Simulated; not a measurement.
**Run report: C3H5FOSi, single-point calculation**

System: C3H5FOSi, SMILES CC(F)=C1O[SiH2]1.
Method: RHF-CCSD(T), frozen core/def2-TZVPP.

The geometry comes from this level: PBE0-D4/def2-TZVP.

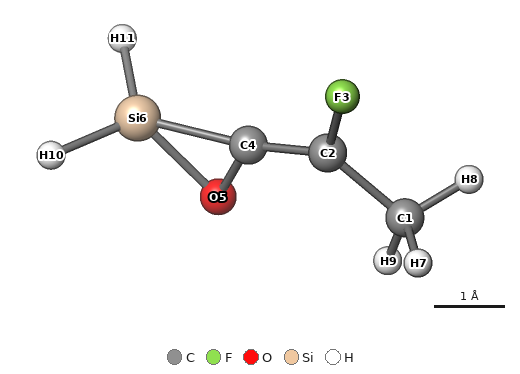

Fig. 1: The structure as given in the input (ball-and-stick view, seen at a tilt; atoms are numbered from 1 in the order of the input).

Input file:
```yaml
crystal:
  periodic: [false, false, false]
  atoms:
    - {symbol: C, position_ang: [-0.411232, -0.804770, 1.695706]}
    - {symbol: C, position_ang: [0.168857, -0.833757, 0.337650]}
    - {symbol: F, position_ang: [0.739869, -2.008768, 0.003138]}
    - {symbol: C, position_ang: [0.181700, 0.143727, -0.547454]}
    - {symbol: O, position_ang: [-0.354645, 1.451772, -0.411863]}
    - {symbol: Si, position_ang: [0.360008, 1.231738, -1.923741]}
    - {symbol: H, position_ang: [0.358212, -1.003904, 2.447389]}
    - {symbol: H, position_ang: [-1.185266, -1.570723, 1.800146]}
    - {symbol: H, position_ang: [-0.851302, 0.173119, 1.888803]}
    - {symbol: H, position_ang: [1.607876, 1.977537, -2.182417]}
    - {symbol: H, position_ang: [-0.548675, 1.187031, -3.086757]}
basis:
  gaussian: {orbitals: def2-TZVPP}
correlation: {method: ccsd_t}
```

Machine: 4 threads of Arm Neoverse V1, 23 GiB of memory available, shared host.

Launched with:
```bash
dft run in.yaml --threads 4 --pin off --events-out ev --progress --plain --max-ram 10444MiB
```

Output:
```
Functional definition: HF
  name "HF"
  cite "Fock, Z. Phys. 61, 126 (1930) doi:10.1007/BF01340294"
  parent pbe
  exchange = exact_x
  correlation = 0
1622 factors; integrals over basis functions are off by at most 9.6e-4 eV
mean field evaluation 1: about -15773.1358 eV, gradient 4.1e1 eV
mean field evaluation 2: about -15773.5226 eV, gradient 4.2e1 eV
mean field evaluation 4: about -15777.6521 eV, gradient 6.1e0 eV
mean field evaluation 8: about -15777.7571 eV, gradient 3.4e-1 eV
mean field evaluation 16: about -15777.7575 eV, gradient 1.0e-6 eV
mean field -15777.75745015 eV, -579.8218917447 hartree, gradient 1.0e-6 eV, S^2 0.000000; 0 other end points of the search recorded, 0 dependent functions left out
10 core orbitals not correlated: weight in the atoms' cores, before any rotation towards them, 1.000 or more for the frozen orbitals, at most 0.000 for the correlated occupied ones
reference -15777.75745015 eV, -579.8218917447 hartree; 17, 17 occupied and 240, 240 virtual orbitals, 1622 factors
second order -29.42861382 eV of doubles, -0.00000000 eV of singles
cycle   1  -29.34532673 eV  change    8.3e-2 eV  update   1.3e-1
cycle   2  -30.09494585 eV  change   -7.5e-1 eV  update   4.3e-2
cycle   3  -30.30219760 eV  change   -2.1e-1 eV  update   2.3e-2
cycle   4  -30.28561196 eV  change    1.7e-2 eV  update   5.9e-3
cycle   5  -30.28220597 eV  change    3.4e-3 eV  update   3.0e-3
cycle   6  -30.28453381 eV  change   -2.3e-3 eV  update   9.6e-4
cycle   7  -30.28407847 eV  change    4.6e-4 eV  update   4.4e-4
cycle   8  -30.28383086 eV  change    2.5e-4 eV  update   1.4e-4
cycle   9  -30.28389915 eV  change   -6.8e-5 eV  update   5.8e-5
cycle  10  -30.28391452 eV  change   -1.5e-5 eV  update   1.7e-5
```

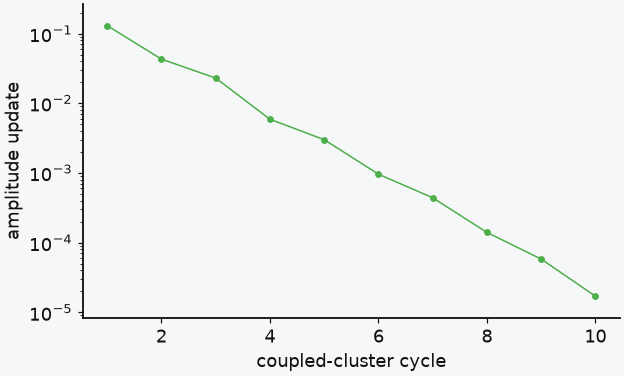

Fig. 2: Convergence of the coupled-cluster equations: amplitude update against the coupled-cluster cycle. The residual falls at every step.

```
perturbative correction -1.27944094 eV, -0.0470185874 hartree
Total energy: -15809.32080561 eV, -580.9818236636 hartree
```

Results in brief:

| quantity | value |
| --- | --- |
| outcome | converged |
| total energy | −15809.3208 eV |
| mean-field energy | −15777.7575 eV |
| CCSD correlation | −30.2839 eV |
| (T) correction | −1.2794 eV |
| T1 diagnostic | 0.014 |
| SCF solution under orbital rotations | stable |
| wall time | 3.9 min (CPU time 15 min) |
| peak memory | 7 GiB |
